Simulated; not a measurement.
**Single-point calculation of Al₂InAs₃**

- system: Al₂InAs₃ (I-4m2, 6 atoms in the cell)
- method: DFT, PBE, plane waves, PAW, no spin polarisation

The structure was made by a generator, so it may or may not be a known phase.

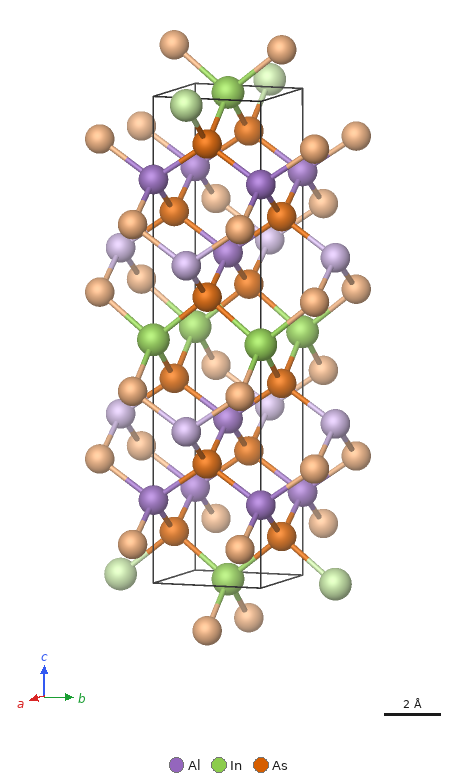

The input geometry (ball-and-stick view of the cell 2 times as large as that of the calculation, set on its symmetry axes, seen slightly off an axis; neighbours outside the cell are drawn fainter).

Input:
```yaml
crystal:
  lattice:
    - [-2.0750725304, 2.0750725304, 8.8307481011]
    - [2.0750725304, -2.0750725304, 8.8307481011]
    - [2.0750725304, 2.0750725304, -8.8307481011]
  atoms:
    - { symbol: Al, position: [0.8293352838, 0.8293352838, 0.0] }
    - { symbol: Al, position: [0.1706647162, 0.1706647162, 0.0] }
    - { symbol: In, position: [0.5, 0.5, 0.0] }
    - { symbol: As, position: [0.4073036346, 0.9073036346, 0.5] }
    - { symbol: As, position: [0.0926963654, 0.5926963654, 0.5] }
    - { symbol: As, position: [0.75, 0.25, 0.5] }
basis:
  ecutwfc: 420
kpoints:
  mp_grid: { grid: [10, 10, 10] }
hamiltonian:
  xc: pbe
scf:
  occupations: { method: tetrahedron }
output:
  forces: true
  eigenvalues: true
  stress: true
```

Command:
```bash
dft run input.yaml --threads 1 --pin off --max-ram 2560MiB --backend cpu --events-out ev --progress --plain --runs-dir out
```

Output:
```
Warning: output.forces, output.stress, relax.cell or npt_langevin: where a Kohn–Sham band that disperses or a degenerate level is filled in part under the method tetrahedron, the forces or the stress that this run publishes need not agree with its energy (scf.occupations.method in the input reference, under Limitations); prefer a smearing scheme for the forces or the stress
basis.fft_grid_basis auto: the FFT boxes are laid along the combinations [[1, 0, 1], [0, 1, 1], [0, 0, 1]] of the cell's own vectors, 4.150, 4.150 and 9.306 Å long. The dense box has 30×30×64 points. Along the cell's own vectors, as sized, it would have 64×64×64, 4.55 times as many. Of the 8 symmetry operations that the crystal satisfies within crystal.symmetry.tolerance (time reversal apart; of a slab, those that keep its plane) the dense box along the cell's own vectors carries 8, and the one as laid loses 6 of those. basis.fft_grid_basis: typed keeps the cell's own vectors: state it where this run's energies or levels are differenced outside the engine with another run's, or held beside a run that keeps those vectors.
Engine: dft, x86_64-unknown-linux-gnu
Pseudopotentials: kind: paw
Pseudopotential: Al, paw, valence charge 3, recommended cutoff 420 eV (normal), Al.paw
Pseudopotential: In, paw, valence charge 13, recommended cutoff 420 eV (normal), In.paw
Pseudopotential: As, paw, valence charge 15, recommended cutoff 420 eV (normal), As.paw
Functional definition: PBE
  parameter kappa = 0.804
  parameter beta = 0.06672455060314922
  exchange = pbe_x(kappa = kappa, mu = beta*pi^2/3)
  correlation = pbe_c(beta = beta)
Crystal: 6 atoms, lattice volume = 152.098 Å³
Basis set: ecut = 420 eV, 2985 PW (Γ), FFT grids on a1+a3, a2+a3, a3, exchange–correlation on 60×60×128 points (8 copies of the dense FFT grid, shifted against one another)
Bands: 39, of which v1, the nominal top of the filled ones, is band 32 counted from 1 (31 counted from 0)
Symmetry: 8 space group operations
Space group: I-4m2 (ITA 119), of the structure as read, at distance tolerance 5.3e-5 Å
k-points: 102 of 1000 (time reversal used)
Non-local potential: Al, projectors of the file, l = 0: 2, l = 1: 2, l = 2: 1
Non-local potential: In, projectors of the file, l = 0: 2, l = 1: 2, l = 2: 2, l = 3: 2
Non-local potential: As, projectors of the file, l = 0: 2, l = 1: 2, l = 2: 3, l = 3: 1
PAW form: soft (Blöchl's): semilocal exchange-correlation on the pseudo side does not see the compensation charge
PAW one-centre angular grid: Al, 110 points (default); XC on 64 Gauss nodes
PAW one-centre angular grid: In, 590 points (default); XC on 64 Gauss nodes
PAW one-centre angular grid: As, 590 points (default); XC on 64 Gauss nodes
Initial density: superposition of atomic densities (neutral atoms: chi_scale 0, normalization atom), corrected by the library's trained network
Initial wavefunctions: pseudopotential atomic-orbital guess
Functional: x = pbe(κ = 0.804, μ = 0.2195149727645171), c = pbe(β = 0.06672455060314922)
SCF iter   1: F=—  HF=-21243.613693 eV  |F-HF|=—  |Δ(HF+E_count)|=         —  Δρ=1.95e-3  dr2=1.13e-2  ethr=1.77e-3  ⟨swp⟩=7.0  Hψ=16795  notcnv=0
preconditioner: auto → Resta (q_TF=auto, 2.362 Å⁻¹)  ε∞=3.5  [insulator: Δε(μ)=0.829 eV  Ē_g=11.078 eV  n_scr=42 (ndim 8)  ℏωp=17.6 eV  f_vac=0.035  ε∞_Penn≈3.5]
SCF iter   2: F=—  HF=-21243.609474 eV  |F-HF|=—  |Δ(HF+E_count)|=   4.22e-3  Δρ=1.01e-3  dr2=2.78e-3  ethr=1.76e-5  ⟨swp⟩=2.3  Hψ=7109  notcnv=0  defer=188
SCF iter   3: F=—  HF=-21243.609088 eV  |F-HF|=—  |Δ(HF+E_count)|=   3.86e-4  Δρ=3.71e-4  dr2=3.14e-4  ethr=4.34e-6  ⟨swp⟩=2.6  Hψ=6160  notcnv=0  defer=188
SCF iter   4: F=—  HF=-21243.609070 eV  |F-HF|=—  |Δ(HF+E_count)|=   1.77e-5  Δρ=1.44e-4  dr2=4.71e-5  ethr=4.91e-7  ⟨swp⟩=2.6  Hψ=7497  notcnv=0  defer=188
SCF iter   5: F=—  HF=-21243.609129 eV  |F-HF|=—  |Δ(HF+E_count)|=   5.91e-5  Δρ=4.73e-5  dr2=5.15e-6  ethr=7.36e-8  ⟨swp⟩=3.3  Hψ=7957  notcnv=0  defer=188
SCF iter   6: F=—  HF=-21243.609135 eV  |F-HF|=—  |Δ(HF+E_count)|=   5.84e-6  Δρ=1.96e-5  dr2=5.59e-7  ethr=8.04e-9  ⟨swp⟩=3.0  Hψ=8072  notcnv=0  defer=188
SCF iter   7: F=-21243.609136 eV  HF=-21243.609136 eV  |F-HF|=6.77e-8  |Δ(HF+E_count)|=   7.23e-7  Δρ=4.62e-6  dr2=3.49e-8  ethr=1.56e-10  ⟨swp⟩=7.4  Hψ=16792  notcnv=0
SCF 1 converged in 7 iterations: F = -21243.609136 eV  dr2 = 3.49e-8
  greatest PAW one-centre occupation: 0.999 electrons in one spin orbital (limit 2), on the As atom at site 3 (counted from 0), in its partial waves of l = 2
SCF converged after 7 iterations
Stability not checked: this state was not tested for a lower state beside it, because cold or Methfessel-Paxton smearing, or corrected tetrahedra, fill the levels in a way that the test cannot read (fill_not_monotonic; see scf.lower_state_search)
Free energy (F): -21243.609136 eV
Harris-Foulkes:  -21243.609136 eV  (|F-HF|=6.77e-8)
Internal energy: -21243.609136 eV  (E = F + TS)
E sigma→0 (E₀):  -21243.609136 eV
Fermi energy:    6.511479 eV
--- Per-component energies (eV) ---
  E_band       = -874.972362
  E_kinetic    = 596.902635
  E_local      = -7823.110973  (includes V_loc(G=0)·N_el)
  E_nonlocal   = -1623.514900
  E_hartree    = 3992.710000
  E_xc         = -531.097422
  E_vxc        = -393.352723  (∫ρ·V_xc dr)
  E_paw        = -10596.814014  (= ΣΔE_a)
  E_vpaw       = 382.684352  (= ΣTr[D̂ρ^β])
  E_aug_tail   = 0.000048  (compensation charges beyond the density's cutoff)
  E_ewald      = -5258.684510
  E_smearing   = -0.000000  (= −TS)
  E_closure    = 0.000000  (closes the sum)
  Σ components = -21243.609136   (vs F -21243.609136, Δ=0.00e0)
--- Forces (eV/Å), atoms counted from 1 ---
  atom   1  Al    -0.00000000    -0.00000000    -0.00236029
  atom   2  Al    -0.00000000    -0.00000000     0.00236029
  atom   3  In    -0.00000000    -0.00000000    -0.00000000
  atom   4  As     0.00000000    -0.00000000    -0.00135600
  atom   5  As     0.00000000    -0.00000000     0.00135600
  atom   6  As     0.00000000     0.00000000    -0.00000000
  max |Σ_I F_I| component: 1.82e-16 eV/Å
--- Stress (GPa, compression-positive) ---
       -0.005766      -0.000000       0.000000
       -0.000000      -0.005766       0.000000
        0.000000       0.000000      -0.005997
  P = ⅓ Tr σ = -0.0058 GPa (-0.058 kbar)
--- Band table (eV; the first three rows and the last of 102) ---
  k-point 0: bands = ["-28.1531", "-28.1531", "-28.1489", "-28.1487", "-28.1367", "-28.1367", "-28.1316", "-28.1315", "-28.1306", "-28.1306", "-28.0888", "-28.0833", "-28.0833", "-28.0792", "-28.0748", "-7.7130", "-7.5746", "-7.5746", "-7.5136", "-7.5032", "-5.1735", "-3.9767", "-3.9543", "1.8106", "2.3484", "4.4546", "4.4546", "4.8774", "4.8774", "6.3203", "6.5115", "6.5115", "7.3506", "8.1970", "8.6089", "9.1790", "9.6254", "10.5791", "10.5791"]
  k-point 1: bands = ["-28.1531", "-28.1531", "-28.1488", "-28.1486", "-28.1367", "-28.1367", "-28.1316", "-28.1315", "-28.1305", "-28.1305", "-28.0886", "-28.0833", "-28.0833", "-28.0792", "-28.0748", "-7.7050", "-7.5861", "-7.5775", "-7.5106", "-7.5066", "-5.0481", "-3.9018", "-3.8942", "1.6951", "2.1958", "4.1996", "4.2494", "4.7214", "4.7485", "5.3857", "6.0645", "6.2061", "8.5452", "8.8127", "9.2586", "9.6168", "10.0174", "10.1746", "11.0600"]
  k-point 2: bands = ["-28.1532", "-28.1531", "-28.1486", "-28.1485", "-28.1369", "-28.1367", "-28.1317", "-28.1316", "-28.1303", "-28.1303", "-28.0883", "-28.0834", "-28.0834", "-28.0793", "-28.0746", "-7.6879", "-7.6140", "-7.5792", "-7.5162", "-7.5032", "-4.6910", "-3.7394", "-3.7068", "1.4705", "1.8373", "3.5964", "3.6231", "3.8072", "4.7988", "5.0563", "5.4537", "5.5958", "9.2592", "9.4359", "10.2064", "10.3534", "10.5786", "10.8336", "11.1400"]
  k-point 101: bands = ["-28.1531", "-28.1531", "-28.1489", "-28.1487", "-28.1367", "-28.1367", "-28.1316", "-28.1315", "-28.1306", "-28.1306", "-28.0888", "-28.0833", "-28.0833", "-28.0792", "-28.0748", "-7.7135", "-7.5746", "-7.5746", "-7.5133", "-7.5032", "-4.8844", "-4.7775", "-3.3459", "1.0102", "4.0413", "4.2496", "4.2496", "4.4236", "5.4832", "5.4832", "5.9635", "5.9635", "7.9870", "8.5998", "9.3013", "9.5399", "9.5763", "9.7984", "11.7308"]
```

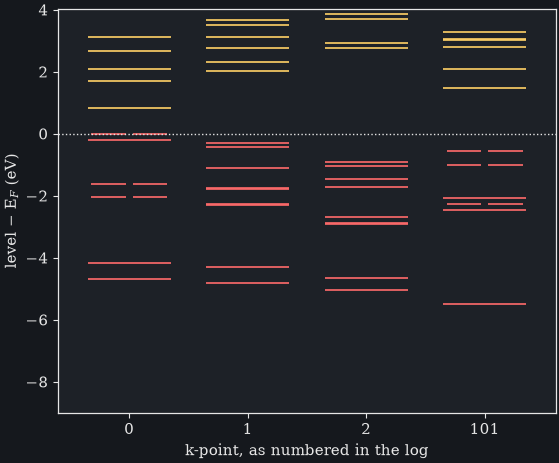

Kohn–Sham levels near the Fermi level (dotted) at the few k-points that the log prints; levels within 0.02 eV of each other stand side by side. Among these points the highest filled and lowest empty levels are 0.84 eV apart, which is the gap on the mesh.

Summary:

```csv
quantity,value
outcome,converged
space group (tolerance 0.01 Å),I-4m2 (119)
electrons treated,64
free energy,−21243.6091 eV
Fermi energy,6.511 eV
gap on the k-point mesh,0.84 eV
pressure,−0.01 GPa
largest force (length of the vector),0.002 eV/Å
hardware,"1 thread of AMD EPYC (Zen 5), 64 GiB of memory available, shared host"
wall time,20 s
peak memory,0.71 GiB
```

Notes:

Settings chosen away from the usual ones: scf.occupations.width removed; scf.occupations.method set to tetrahedron (from gaussian).
